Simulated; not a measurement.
# How NMR lines of Na₃CoCPO₇ move with temperature

Na₃CoCPO₇, monoclinic, space group P2₁/m (No. 11). Each Co ion has spin 3/2; the little of its spin density that sits at the other nuclei shifts their NMR lines. That density was computed with PBEsol (U = 3.3 eV on Co), relaxed atoms and all moments parallel, and scaled down to the polarisation that a field gives above the ordering temperature, as S(S + 1)/(T − θ), with θ set to zero, which leaves the size of the shifts rough.

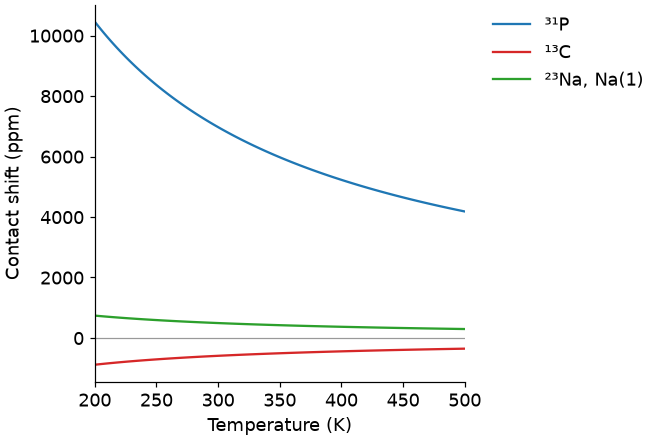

Of the nuclei drawn, P shifts most, from 9510 ppm at 220 K to 4360 ppm at 480 K. That doubling the temperature halves each shift follows from θ = 0 (Curie's law). O is not drawn. Where the shift is negative, as on C, the spin density at the nucleus points against the moments. A line that moves so with temperature is how one tells a paramagnetic shift from an ordinary chemical shift, which hardly moves. Orbital shifts and those from an anisotropic g aren't included. The moment is taken as spin alone, though Co in this state can carry an orbital part.

The run (SCF and fields at the nuclei, PBEsol+U, spin-polarised, Na3CoPCO7, 26 atoms, k-mesh 5×4×3, cutoff 420 eV) took 77 s on 8 threads of Arm Neoverse N1, shared host.
